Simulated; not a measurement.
## Geometry relaxation of CH6ClSi (charge −1)

The run: geometry relaxation of CH6ClSi, charge −1, SMILES [Cl-].C[SiH3]. Method and program: RKS PBE-D4/def2-SVPD.

Figures and captions count atoms from 1; the log counts them from 0 in places.

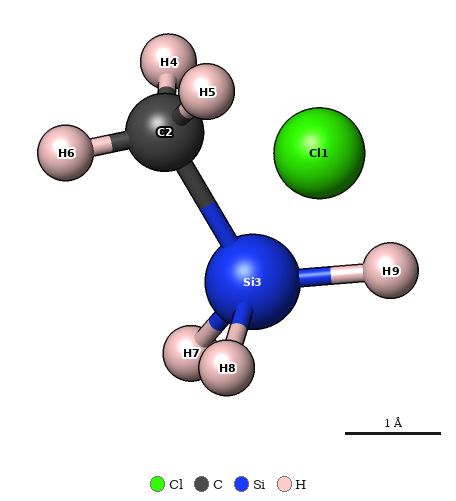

**Figure 1.** The structure as given in the input (ball-and-stick view, seen at a tilt; atoms are numbered from 1 in the order of the input). Bond lengths as drawn: C–H 1.08 to 1.09 Å, C–Si 1.90 Å and H–Si 1.46 to 1.51 Å.

### Input
```yaml
crystal:
  periodic: [false, false, false]
  atoms:
    - {symbol: Cl, position_ang: [-0.548700, -0.353500, -2.560600]}
    - {symbol: C, position_ang: [-0.216700, 0.989900, 0.423400]}
    - {symbol: Si, position_ang: [0.280000, -0.806500, 0.059800]}
    - {symbol: H, position_ang: [-0.664600, 1.446800, -0.448800]}
    - {symbol: H, position_ang: [0.651100, 1.580500, 0.708100]}
    - {symbol: H, position_ang: [-0.931500, 1.037900, 1.241700]}
    - {symbol: H, position_ang: [-0.845900, -1.711000, -0.123300]}
    - {symbol: H, position_ang: [0.771200, -1.255900, 1.418700]}
    - {symbol: H, position_ang: [1.505100, -0.928100, -0.719100]}
basis:
  gaussian: {orbitals: def2-SVPD}
total_charge: -1
hamiltonian: {xc: pbe, dispersion: d4}
relax: {f_tol: 0.03, max_steps: 250}
```

Hardware: 4 threads of Arm Neoverse V2, 23 GiB of memory available, shared host.

Command:
```bash
dft run in.yaml --threads 4 --pin off --events-out ev --progress --plain --max-ram 9574MiB
```

### Log
```
Functional definition: PBE
  name "PBE"
  cite "Perdew, Burke & Ernzerhof, Phys. Rev. Lett. 77, 3865 (1996) doi:10.1103/PhysRevLett.77.3865"
  parent pbe
  parameter kappa = 0.804
  parameter beta = 0.06672455060314922
  exchange = pbe_x(kappa = kappa, mu = beta*pi^2/3)
  correlation = pbe_c(beta = beta)
1057 factors; their error is unknown
mean field evaluation 1: about -21515.8758 eV, gradient 3.6e1 eV
mean field evaluation 2: about -21512.1779 eV, gradient 5.0e1 eV
mean field evaluation 4: about -21519.1876 eV, gradient 1.7e0 eV
mean field evaluation 8: about -21519.1971 eV, gradient 4.0e-2 eV
mean field evaluation 16: about -21519.1660 eV, gradient 1.8e-5 eV
mean field -21519.16603446 eV, -790.8147655517 hartree, gradient 1.8e-5 eV, S^2 0.000000; 0 other end points of the search recorded, 0 dependent functions left out
the calculation of the forces begins
reference -21519.16608241 eV, -790.8147673138 hartree; 22, 22 occupied and 97, 97 virtual orbitals, 1057 factors
relax step   1: F+E_penalty+E_count = -21519.36504207 eV  Δ(F+E_penalty+E_count) = +0.000e0 eV  max|allowed force component| = 7.793e-1 eV/Å  Δτ_max = 0.0000 Å  (26 SCF iters, accepted)
these checks for a lower state are left out or cut short: starts, cluster_reference, orbital_swaps, neighbouring_geometries, increment
1057 factors; their error is unknown
mean field -21519.26820426 eV, -790.8185202227 hartree, gradient 9.5e-6 eV, S^2 0.000000; 0 other end points of the search recorded, 0 dependent functions left out
the calculation of the forces begins
reference -21519.26825228 eV, -790.8185219873 hartree; 22, 22 occupied and 97, 97 virtual orbitals, 1057 factors
relax step   2: F+E_penalty+E_count = -21519.46396983 eV  Δ(F+E_penalty+E_count) = -9.893e-2 eV  max|allowed force component| = 2.581e-1 eV/Å  Δτ_max = 0.0818 Å  (27 SCF iters, accepted)
these checks for a lower state are left out or cut short: starts, cluster_reference, orbital_swaps, neighbouring_geometries, increment
1057 factors; their error is unknown
mean field -21519.29005763 eV, -790.8193233191 hartree, gradient 1.0e-5 eV, S^2 0.000000; 0 other end points of the search recorded, 0 dependent functions left out
the calculation of the forces begins
reference -21519.29010566 eV, -790.8193250844 hartree; 22, 22 occupied and 97, 97 virtual orbitals, 1057 factors
relax step   3: F+E_penalty+E_count = -21519.48381062 eV  Δ(F+E_penalty+E_count) = -1.984e-2 eV  max|allowed force component| = 9.249e-2 eV/Å  Δτ_max = 0.0798 Å  (27 SCF iters, accepted)
these checks for a lower state are left out or cut short: starts, cluster_reference, orbital_swaps, neighbouring_geometries, increment
1057 factors; their error is unknown
mean field evaluation 32: about -21519.3220 eV, gradient 2.4e0 eV
mean field -21519.29816424 eV, -790.8196212316 hartree, gradient 9.8e-6 eV, S^2 0.000000; 0 other end points of the search recorded, 0 dependent functions left out
the calculation of the forces begins
reference -21519.29821237 eV, -790.8196230005 hartree; 22, 22 occupied and 97, 97 virtual orbitals, 1057 factors
relax step   4: F+E_penalty+E_count = -21519.48957455 eV  Δ(F+E_penalty+E_count) = -5.764e-3 eV  max|allowed force component| = 1.176e-1 eV/Å  Δτ_max = 0.0665 Å  (28 SCF iters, accepted)
these checks for a lower state are left out or cut short: starts, cluster_reference, orbital_swaps, neighbouring_geometries, increment
1057 factors; their error is unknown
mean field -21519.30488798 eV, -790.8198683245 hartree, gradient 1.0e-5 eV, S^2 0.000000; 0 other end points of the search recorded, 0 dependent functions left out
the calculation of the forces begins
reference -21519.30493616 eV, -790.8198700952 hartree; 22, 22 occupied and 97, 97 virtual orbitals, 1057 factors
relax step   5: F+E_penalty+E_count = -21519.49373286 eV  Δ(F+E_penalty+E_count) = -4.158e-3 eV  max|allowed force component| = 4.797e-2 eV/Å  Δτ_max = 0.0654 Å  (27 SCF iters, accepted)
these checks for a lower state are left out or cut short: starts, cluster_reference, orbital_swaps, neighbouring_geometries, increment
1057 factors; their error is unknown
mean field -21519.30645787 eV, -790.8199260169 hartree, gradient 9.8e-6 eV, S^2 0.000000; 0 other end points of the search recorded, 0 dependent functions left out
the calculation of the forces begins
reference -21519.30650601 eV, -790.8199277862 hartree; 22, 22 occupied and 97, 97 virtual orbitals, 1057 factors
relax step   6: F+E_penalty+E_count = -21519.49461311 eV  Δ(F+E_penalty+E_count) = -8.803e-4 eV  max|allowed force component| = 3.654e-2 eV/Å  Δτ_max = 0.0308 Å  (27 SCF iters, accepted)
these checks for a lower state are left out or cut short: starts, cluster_reference, orbital_swaps, neighbouring_geometries, increment
1057 factors; their error is unknown
mean field -21519.30659447 eV, -790.8199310368 hartree, gradient 9.9e-6 eV, S^2 0.000000; 0 other end points of the search recorded, 0 dependent functions left out
the calculation of the forces begins
reference -21519.30664262 eV, -790.8199328064 hartree; 22, 22 occupied and 97, 97 virtual orbitals, 1057 factors
relax step   7: F+E_penalty+E_count = -21519.49484402 eV  Δ(F+E_penalty+E_count) = -2.309e-4 eV  max|allowed force component| = 6.045e-3 eV/Å  Δτ_max = 0.0125 Å  (28 SCF iters, accepted)
1057 factors; their error is unknown
mean field evaluation 64: about -21519.2172 eV, gradient 5.9e0 eV
```

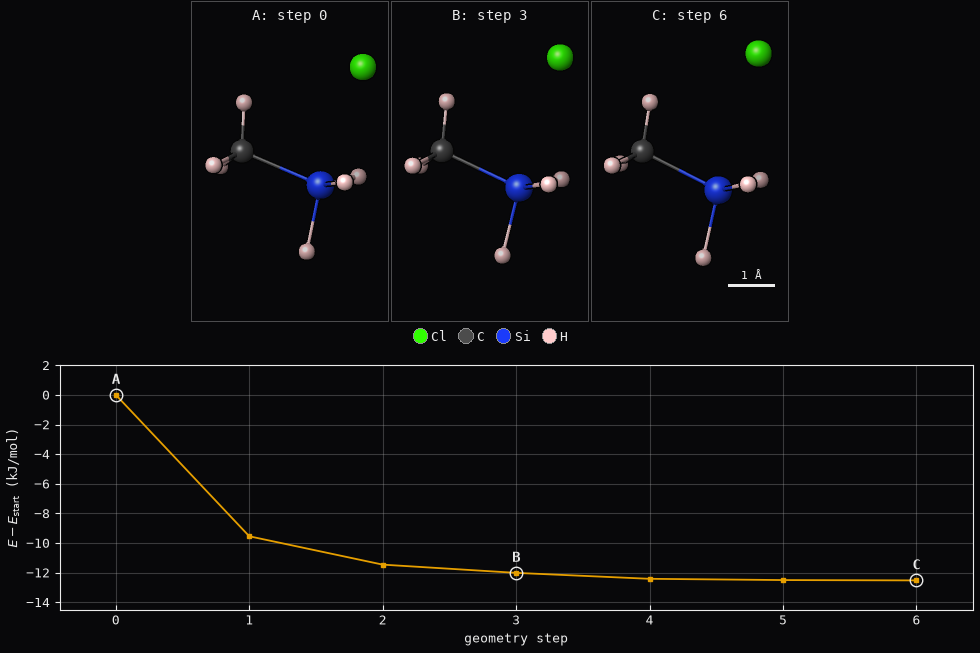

**Figure 2.** Frames of the relaxation (ball-and-stick view, seen on its broad side) above the curves, on which the letters mark them (the first geometry is step 0 here and step 1 in the log).

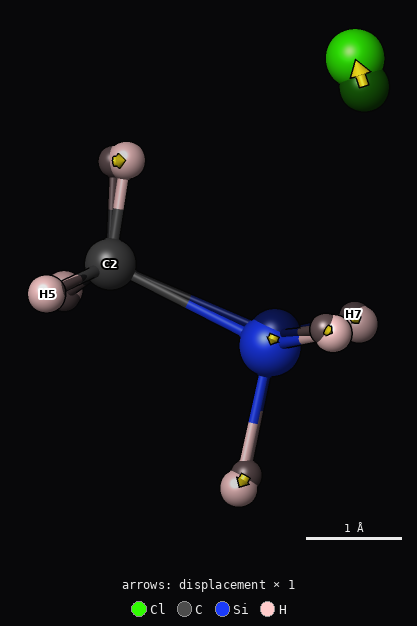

**Figure 3.** Start (faint) and end (solid) with the displacements as yellow arrows, at true length (ball-and-stick view, seen on its broad side). The two geometries are laid on each other by the best rigid fit. The largest move after the best rigid fit is that of Cl1, 0.32 Å. Largest moves by element: Cl 0.32 Å, H 0.16 Å, Si 0.12 Å, C 0.01 Å. Among the contacts that change: Si3–H7 1.456 → 1.499 Å, Si3–H8 1.513 → 1.539 Å, C2–H4 1.082 → 1.107 Å, C2–H5 1.088 → 1.109 Å. Among the angles that change: H7–Si3–H9 122.1° → 113.4°, H7–Si3–H8 100.3° → 103.5°, C2–Si3–H8 101.2° → 104.2°. After 6 geometry steps the energy has fallen by 12.5 kJ/mol. Largest force component: 0.78 eV/Å at the start, 0.006 eV/Å at the end. (Atoms are counted from 1 in the order of the input.)

```
mean field -21519.30659447 eV, -790.8199310368 hartree, gradient 9.8e-6 eV, S^2 0.000000; 1 other end points of the search recorded, 0 dependent functions left out
the calculation of the forces begins
reference -21519.30664262 eV, -790.8199328064 hartree; 22, 22 occupied and 97, 97 virtual orbitals, 1057 factors
Total energy: -21519.49489218 eV, -790.8268508501 hartree
Atom 0 at    -0.687489    -0.136096    -2.741682 Å, force    -0.000413     0.000698     0.001594 eV/Å
Atom 1 at    -0.214220     0.984082     0.419758 Å, force    -0.001500     0.003495    -0.002640 eV/Å
Atom 2 at     0.318150    -0.817756     0.176996 Å, force     0.003115    -0.003860     0.006045 eV/Å
Atom 3 at    -0.611942     1.354177    -0.544578 Å, force     0.000644     0.000349    -0.002138 eV/Å
Atom 4 at     0.649811     1.604860     0.734408 Å, force    -0.002027    -0.001826     0.001295 eV/Å
Atom 5 at    -0.994453     1.056552     1.205228 Å, force     0.001574    -0.000448    -0.000478 eV/Å
Atom 6 at    -0.798872    -1.779343    -0.096473 Å, force    -0.001889     0.000408    -0.000235 eV/Å
Atom 7 at     0.833155    -1.249612     1.561814 Å, force    -0.000223    -0.000256    -0.002095 eV/Å
Atom 8 at     1.505861    -1.016764    -0.715570 Å, force     0.000719     0.001441    -0.001348 eV/Å
Dipole moment:     0.256658     0.149030     1.144615 e Å
```

### Trajectory as extended XYZ (Å, eV, eV/Å), 7 frames, from step=1 to step=7
```
9
Properties=species:S:1:pos:R:3:forces:R:3 step=1 energy=-21519.36504
Cl   -0.5487   -0.3535   -2.5606   -0.0964   0.0908  -0.2895
C    -0.2167    0.9899    0.4234    0.1064  -0.4555  -0.0562
Si    0.2800   -0.8065    0.0598   -0.1917   0.7793   0.1722
H    -0.6646    1.4468   -0.4488   -0.3115   0.2513  -0.7119
H     0.6511    1.5805    0.7081    0.6320   0.3403   0.2350
H    -0.9315    1.0379    1.2417   -0.4603  -0.0280   0.6124
H    -0.8459   -1.7110   -0.1233   -0.5640  -0.6212  -0.1206
H     0.7712   -1.2559    1.4187    0.2102  -0.1398   0.5956
H     1.5051   -0.9281   -0.7191    0.6754  -0.2170  -0.4372
9
Properties=species:S:1:pos:R:3:forces:R:3 step=2 energy=-21519.46397
Cl   -0.5752   -0.3073   -2.6227   -0.0458   0.0608  -0.1062
C    -0.2206    0.9976    0.4275   -0.0085  -0.1059  -0.1140
Si    0.2811   -0.8029    0.0695   -0.0026   0.2581   0.2448
H    -0.6690    1.4470   -0.4694   -0.0772   0.0672  -0.1889
H     0.6643    1.5885    0.7203    0.1694   0.0737   0.0723
H    -0.9454    1.0402    1.2587   -0.1074  -0.0275   0.1646
H    -0.8417   -1.7577   -0.1211   -0.1395  -0.1911  -0.0664
H     0.7824   -1.2297    1.4652    0.0518  -0.0455   0.1406
H     1.5242   -0.9755   -0.7281    0.1597  -0.0898  -0.1469
9
Properties=species:S:1:pos:R:3:forces:R:3 step=3 energy=-21519.48381
Cl   -0.6065   -0.2388   -2.6489   -0.0270   0.0270  -0.0698
C    -0.2254    1.0017    0.4162    0.0122  -0.0186  -0.0018
Si    0.2920   -0.8046    0.1037    0.0328  -0.0256   0.0925
H    -0.6664    1.4421   -0.4983    0.0336  -0.0697   0.0279
H     0.6643    1.5931    0.7204   -0.0309  -0.0085   0.0041
H    -0.9597    1.0420    1.2488    0.0227   0.0078  -0.0165
H    -0.8201   -1.7893   -0.1210    0.0330   0.0309   0.0067
H     0.7995   -1.2294    1.5116   -0.0312   0.0475  -0.0730
H     1.5223   -1.0168   -0.7325   -0.0451   0.0092   0.0297
9
Properties=species:S:1:pos:R:3:forces:R:3 step=4 energy=-21519.48957
Cl   -0.6342   -0.2010   -2.6962   -0.0074   0.0099  -0.0101
C    -0.2216    0.9943    0.4190    0.0059  -0.0168  -0.0189
Si    0.2993   -0.8110    0.1241    0.0283   0.0220   0.1176
H    -0.6526    1.4145   -0.5091    0.0125  -0.0232   0.0157
H     0.6625    1.5926    0.7265   -0.0313  -0.0184  -0.0142
H    -0.9648    1.0423    1.2435    0.0188  -0.0001  -0.0359
H    -0.8112   -1.7935   -0.1146    0.0298   0.0365   0.0024
H     0.8047   -1.2129    1.5337   -0.0142  -0.0233  -0.0738
H     1.5178   -1.0252   -0.7269   -0.0422   0.0133   0.0173
9
Properties=species:S:1:pos:R:3:forces:R:3 step=5 energy=-21519.49373
Cl   -0.6648   -0.1626   -2.7393    0.0000   0.0059   0.0126
C    -0.2190    0.9897    0.4180    0.0261  -0.0380   0.0480
Si    0.3113   -0.8144    0.1601   -0.0014   0.0128   0.0244
H    -0.6357    1.3827   -0.5278    0.0013  -0.0177  -0.0139
H     0.6553    1.5991    0.7281   -0.0091   0.0046  -0.0153
H    -0.9765    1.0504    1.2274   -0.0031   0.0060  -0.0262
H    -0.8010   -1.7845   -0.1023   -0.0079   0.0084  -0.0069
H     0.8214   -1.2383    1.5522   -0.0049   0.0073  -0.0132
H     1.5091   -1.0220   -0.7166   -0.0009   0.0106  -0.0096
9
Properties=species:S:1:pos:R:3:forces:R:3 step=6 energy=-21519.49461
Cl   -0.6804   -0.1412   -2.7473   -0.0010   0.0029   0.0044
C    -0.2156    0.9838    0.4190    0.0073  -0.0024   0.0365
Si    0.3177   -0.8185    0.1771   -0.0146   0.0224  -0.0253
H    -0.6211    1.3584   -0.5400    0.0006  -0.0082  -0.0064
H     0.6518    1.6022    0.7298   -0.0047   0.0027  -0.0085
H    -0.9865    1.0541    1.2145    0.0006   0.0029  -0.0184
H    -0.8004   -1.7778   -0.1002    0.0029  -0.0048   0.0087
H     0.8299   -1.2446    1.5637    0.0042  -0.0121   0.0021
H     1.5047   -1.0164   -0.7167    0.0046  -0.0035   0.0070
9
Properties=species:S:1:pos:R:3:forces:R:3 step=7 energy=-21519.49484
Cl   -0.6875   -0.1361   -2.7417   -0.0004   0.0007   0.0016
C    -0.2142    0.9841    0.4198   -0.0015   0.0035  -0.0026
Si    0.3181   -0.8178    0.1770    0.0031  -0.0039   0.0060
H    -0.6119    1.3542   -0.5446    0.0006   0.0003  -0.0021
H     0.6498    1.6049    0.7344   -0.0020  -0.0018   0.0013
H    -0.9945    1.0566    1.2052    0.0016  -0.0004  -0.0005
H    -0.7989   -1.7793   -0.0965   -0.0019   0.0004  -0.0002
H     0.8332   -1.2496    1.5618   -0.0002  -0.0003  -0.0021
H     1.5059   -1.0168   -0.7156    0.0007   0.0014  -0.0013
```

### Results in brief

```tsv
quantity	value
outcome	converged
total energy	−21519.4949 eV
mean-field energy	−21519.3066 eV
dispersion energy	−0.1882 eV
SCF solution under orbital rotations	stable
largest force (length of the vector) at the end	0.008 eV/Å
wall time	8.5 s (CPU time 29 s)
peak memory	0.15 GiB
```
